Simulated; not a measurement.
# Charge state −1 of Tl_Zn in ZnS (F-43m), part 2 of 2

How does the lattice of ZnS (F-43m) respond to Tl_Zn at charge −1, and which states lie at the filling edge? The model is a cell of 54 host atoms with 1 Zn taken out and 1 Tl put in.

Plane-wave PAW DFT, r2SCAN; relaxation and single points of a defect supercell at fixed charge in a uniform background.

So far: The starting structure; Relaxing the atoms, r2SCAN.

## 3. Single point on the relaxed structure

Level of this step: plane-wave PAW DFT, r2SCAN; single point of a charged defect supercell on the structure relaxed with r2SCAN; PAW set soft_1.

The relaxed structure is kept and the sampling changed to a 2×2×2 shifted mesh. This run also reports how far each state near the gap is spread.

The sampling is now a 2×2×2 shifted mesh.

File qm1.point/input.yaml:

```yaml
crystal:
  checkpoint: "../qm1.relax.run"
  host: checkpoint
total_charge: -1
basis:
  ecutwfc: 500
  xc_grid: 2
hamiltonian:
  xc: r2scan
  pseudopotentials: { kind: paw, paw: { folder: soft_1 } }
kpoints:
  mp_grid: { grid: [2, 2, 2], shift: [0.5, 0.5, 0.5] }
scf:
  occupations: { method: fermi_dirac, width: 0.01 }
  max_iter: 60
output:
  forces: true
  eigenvalues: true
  charged_corrections:
    epsilon: 6.09
    static_epsilon: 9.21
    defect_position: [0.666667, 0.333333, 0.666667]
  eigenstates: { localisation: true }
  populations: true
  band_densities: [{ bands: [v1, v1] }, { bands: [c1, c1] }]
  write_density: true
  write_potential: true
  volumetric_format: npy
  elf: true
checkpoint:
  read: "../qm1.relax.run"
  write: "../qm1.point.run"
  compress: false
  write_wavefunctions: false
  write_every: 100000
```

The run is started by

```console
> dft run input.yaml --threads 4 --pin off --max-ram 15073MiB --backend cpu --events-out ev --progress --plain --runs-dir out
```

Numbers of over 12 decimals in the logs are rounded to 6 here.

The program printed:

```text
[...]
crystal.checkpoint: the structure is that of <dir>, a `relax` run, at its step 14: its result, under r2scan at a charge of -1 e; 54 atoms read, 0 with a starting moment; crystal.structure_sha256 for this input is
[...]
Crystal: 54 atoms, lattice volume = 1057.178 Å³
Basis set: ecut = 500 eV, 26813 PW (Γ), exchange–correlation on 180×180×180 points (8 copies of the dense FFT grid, shifted against one another)
Bands: 298, of which v1, the nominal top of the filled ones, is band 244 counted from 1 (243 counted from 0)
Symmetry: 1 space group operations
[...]
k-points: 4 of 8 (time reversal used)
[...]
SCF iter   8: F=-122427.294056 eV  HF=-122427.294056 eV  |F-HF|=1.93e-8  |Δ(HF+E_count)|=   2.91e-8  Δρ=1.97e-6  dr2=2.69e-8  dr2_τ=4.23e-10  ethr=1.18e-11  ⟨swp⟩=9.0  Hψ=8559  notcnv=0
SCF 1 converged in 8 iterations: F = -122427.294056 eV  dr2 = 2.69e-8
[...]
SCF converged after 8 iterations
Free energy (F): -122427.294056 eV
[...]
Internal energy: -122427.294056 eV  (E = F + TS)
E sigma→0 (E₀):  -122427.294056 eV
Fermi energy:    8.236485 eV
[...]
--- Forces (eV/Å), atoms counted from 1 ---
  atom   1  Zn     0.01985679     0.01735193     0.02173734
  atom   2  S      0.00841926    -0.04169533     0.00626253
  [... 8 atoms left out ...]
  atom  11  Zn     0.01069710     0.02278513     0.02373600
  [... 10 atoms left out ...]
  atom  22  S     -0.05049489    -0.05107292    -0.04916131
  [... 1 atom left out ...]
  atom  24  S      0.00903466     0.00643446    -0.09252033
  [... 3 atoms left out ...]
  atom  28  S      0.00823364    -0.09683678     0.00701207
  atom  29  Zn     0.02783835     0.03180068     0.03352658
  [... 10 atoms left out ...]
  atom  40  S     -0.09781976     0.00709537     0.00712505
  atom  41  Zn     0.03243418     0.02743155     0.03496694
  [... 1 atom left out ...]
  atom  43  Zn     0.02111403     0.02134536     0.01202793
  [... 1 atom left out ...]
  atom  45  Zn     0.03211039     0.03352282     0.02642739
  [... 1 atom left out ...]
  atom  47  Tl    -0.00042809     0.00095950     0.00071055
  [... 7 atoms left out ...]
  max |Σ_I F_I| component: 9.51e-4 eV/Å
--- Charged-cell corrections in eV (Makov–Payne, q = -1.000 e, ε = 6.090 of the electrons, 9.210 with the ions) ---
[...]
E_corr1          = +0.335193  (monopole, q²α_M/2εL)
  F Makov-Payne    = n/a  (the rows are of the electrons' constant alone; dft place-levels tells what screens the charge)
[...]
--- Band table (eV) ---
[...]
[... further k-points left out ...]
--- Löwdin populations: 54 sites ---
  site symbol       q [e]
     0     Zn     10.6791
     1      S      7.1306
  [... 8 atoms left out ...]
    10     Zn     10.6607
  [... 10 atoms left out ...]
    21      S      6.9886
  [... 1 atom left out ...]
    23      S      7.0135
  [... 3 atoms left out ...]
    27      S      7.0132
    28     Zn     10.6808
  [... 10 atoms left out ...]
    39      S      7.0132
    40     Zn     10.6808
  [... 1 atom left out ...]
    42     Zn     10.6606
  [... 1 atom left out ...]
    44     Zn     10.6808
  [... 1 atom left out ...]
    46     Tl     13.2545
  [... 7 atoms left out ...]
  spilling = 0.010467 (of n_electrons = 488.000000)
--- Band densities, each state counted as filled ---
  window                                       electrons  max residual (eV)  cut levels
  bands: [v1, v1]                               2.000000             2.4e-9           0
  bands: [c1, c1]                               2.000000             1.7e-4           0
```

Elapsed: 4 min, on 4 threads of Arm Neoverse V1, shared host; peak memory 7.2 GiB.

Under r2SCAN at a 2×2×2 shifted mesh the largest force component on this structure is 0.10 eV/Å.

States next to the filling edge at the first k-point, on the run's own zero (eigenstates.tsv). The participation number counts the atoms that a state is spread over, of 54; bands count from 0.

```
spin  band  energy (eV)  occupation  participation  largest share on  share
both   238        5.346        2.00           18.0               S16   0.09
both   239        5.401        2.00           32.1               S28   0.07
both   240        5.401        2.00           32.1               S40   0.06
both   241        5.903        2.00           14.7               S40   0.15
both   242        5.904        2.00           14.7               S24   0.17
both   243        7.135        2.00            6.0              Tl47   0.28
both   244        8.892        0.00           50.4               Zn1   0.03
both   245        9.553        0.00           43.2               Zn1   0.03
both   246        9.689        0.00           42.1              Zn21   0.06
both   247        9.889        0.00           49.4              Zn43   0.03
both   248        9.889        0.00           49.4              Zn11   0.03
```

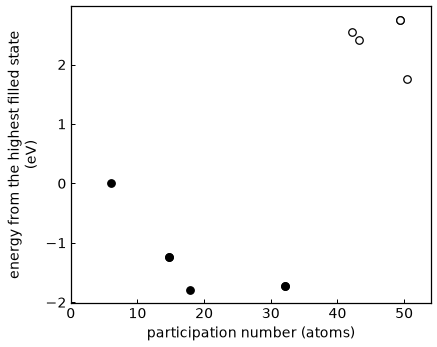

States next to the filling edge at the first k-point: energy against spread. Filled marks are occupied, open marks empty.

Under r2SCAN at the first k-point of a 2×2×2 shifted mesh, the highest filled state is spread over 6 of 54 atoms, and the lowest empty one, 1.76 eV above it, is spread over 50 of 54 atoms.

Löwdin populations of the atoms near the centre, and their excess over far atoms of the same element, which can also hold differences between inequivalent host sites (the log counts sites from 0):

```
atom  distance from the centre (Å)  electrons  excess
Tl47                          0.89     13.254       -
 S22                          2.10      6.989  -0.150
 S40                          2.86      7.013  -0.126
 S24                          2.86      7.014  -0.125
 S28                          2.87      7.013  -0.126
Zn41                          3.68     10.681   0.002
Zn29                          3.68     10.681   0.002
Zn45                          3.69     10.681   0.002
```

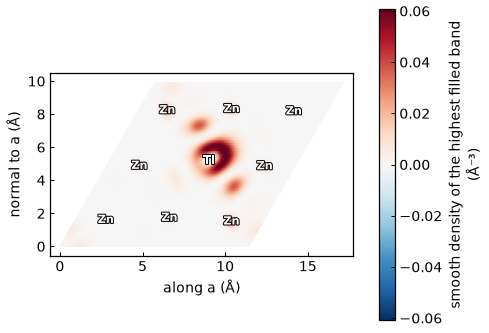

Smooth density of the highest filled band in the ac plane at fractional y = 0.333, through the centre, with atoms of Zn and Tl within 0.45 Å of it.

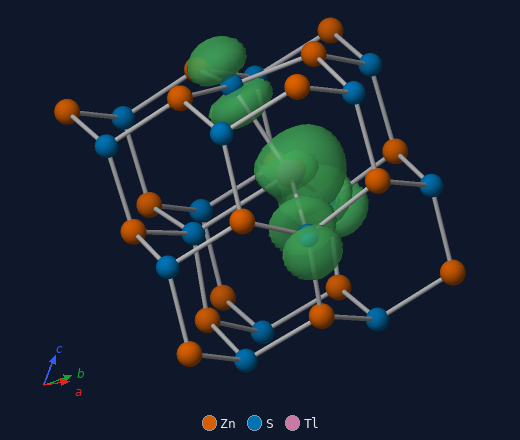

Surfaces of smooth density of the highest filled band = ±0.037 Å⁻³, which hold about 50 % of the integral of its size. The two colours are the two signs. Atoms within 5.5 Å of the centre are drawn.

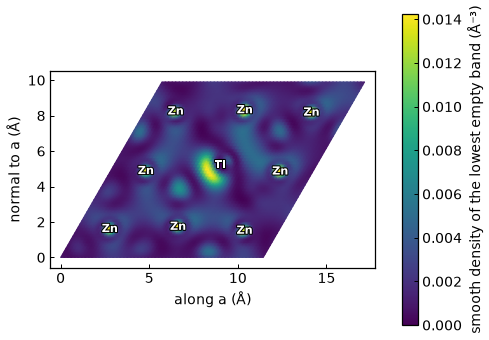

Smooth density of the lowest empty band in the ac plane at fractional y = 0.333, through the centre, with atoms of Zn and Tl within 0.45 Å of it.

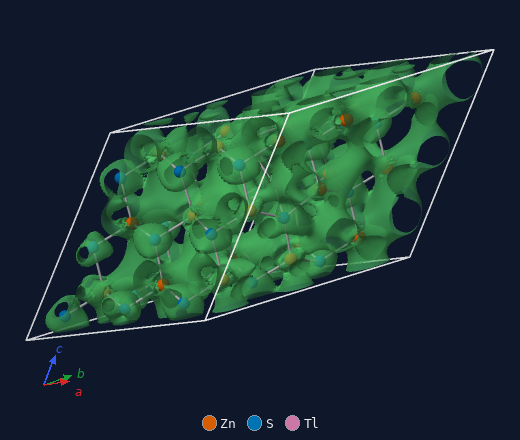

Surface of smooth density of the lowest empty band = 0.0018 Å⁻³, which holds about 70 % of the integral of its size.

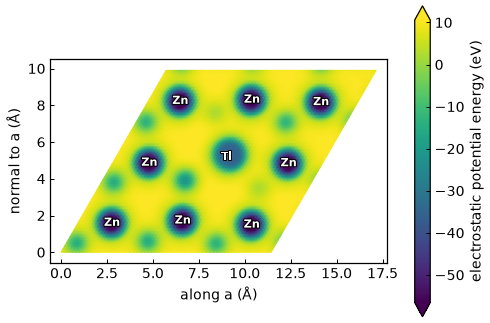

Electrostatic potential energy in the ac plane at fractional y = 0.333, through the centre, with atoms of Zn and Tl within 0.45 Å of it. With pseudopotentials it is smooth inside the atoms' cores, unlike the true potential.

From the caveats of place-levels on the r2SCAN run of this state at a 2×2×2 shifted mesh, each cut to its opening words:

- charge −1: its alignment with the host at atomic sites is doubtful: the mean over the far sites moves by +0.2049 eV from their farther parts to their nearer, more than [...]

## 4. Results

| Item | Value |
| --- | --- |
| charge | −1 |
| total moment | none, the run has no spin polarisation |
| energy gained in the first finished relaxation of this state as set up | 3.75 eV, from the randomly displaced start |
| largest displacement from the ideal sites | 0.88 Å |
| neighbours of Tl47 | S 2.73, S 2.73, S 2.73, S 2.99, Zn 3.21, Zn 3.21, Zn 3.21 Å |
| correction by place-levels, image charge and alignment (r2SCAN) | 0.02 eV |
| move of Tl47 off its site | 0.88 Å |
| highest filled state at the first k-point | spread over 6 of 54 atoms |
| lowest empty state at the first k-point | 1.76 eV above it, spread over 50 of 54 atoms |

In words: At charge −1 the cell relaxes by 3.75 eV from its start (a figure that depends in part on that start) in its first finished relaxation; after the last one (r2SCAN) atoms stand up to 0.88 Å from the ideal sites; at the first k-point the highest filled state is spread over 6 of 54 atoms and the lowest empty one lies 1.76 eV above it. place-levels (r2SCAN) holds charge −1 at 0 μB, and puts (0/−1) at 2.28 eV above the valence top, with a gap of 2.70 eV. The energy fell by 3.746 eV from the randomly displaced start; against the sites as typed, Tl47 ends farthest off, by 0.88 Å, once the mean shift is taken out. Tl47 ends 0.89 Å from where it was put, so the defect's name tells the start alone. Against a neutral run at the same places, place-levels reads the difference in charge as narrow (1.34 Å where it is widest against the cell, wide from 1.62 Å); the carrier so read can be that of either run. Keep in mind: r2SCAN makes the gap too small and tends to spread out bound carriers; spin–orbit coupling, which can matter with heavy atoms, is left out.

[Logs are printed without paths, hosts, clocks, repeated set-up lines and the standing remarks that a program may print on its own settings, such as how far it seeks lower states.]

[Hosts, paths, dates, database ids (printed as entryN), source tags and the programs' standing remarks are cut or masked in the printed files.]

[A defect's name tells the site on which it was built; relaxed atoms can leave that site.]

[For some hosts the program warned that the k-mesh of the response run may be too coarse for force constants and the static dielectric constant; such warnings are not shown here.]
